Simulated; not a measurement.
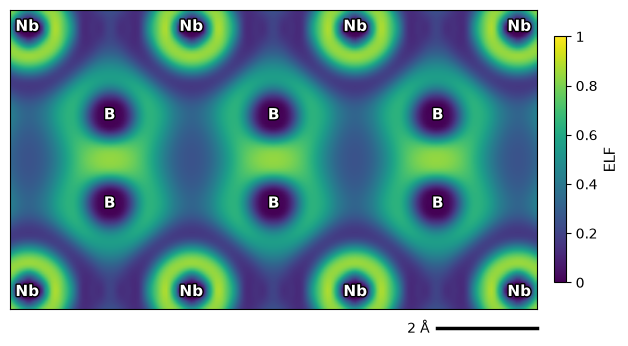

Figure 1: NbB$_{2}$. ELF on the (110) plane of the conventional cell.

Space group P6/mmm.

These are results of an electronic-structure code, the program Kohn-Sham DFT of a periodic cell, PBE with D4, spin-orbit coupling, PseudoDojo standard, not measurements.

Core electrons are replaced by pseudopotentials, and the valence fields are smoothed inside the atomic spheres.

What does the map show?

Answer.
- Atoms in the plane: Nb and B.
- B–B (1.78 Å): the ELF peaks at about 0.85 between the atoms.
- Nb–B (2.43 Å): the ELF peaks at about 0.60 in the valence shell of B, 0.8 Å from its nucleus, and is about 0.20 at the midpoint: no shared electron pair shows on this line.
- The features right at Nb lie inside the core regions, where the map follows smoothed inner orbitals and isn't to be read closely.

Metal or insulator at this level of theory?

Answer. It is gapless in this calculation (a metal or semimetal).

Run time: the run behind this (3 atoms in its input) took 42 s on 2 threads of Arm Neoverse V1, with a peak memory of 0.84 GiB. The host was shared with other jobs. The program was a development build.
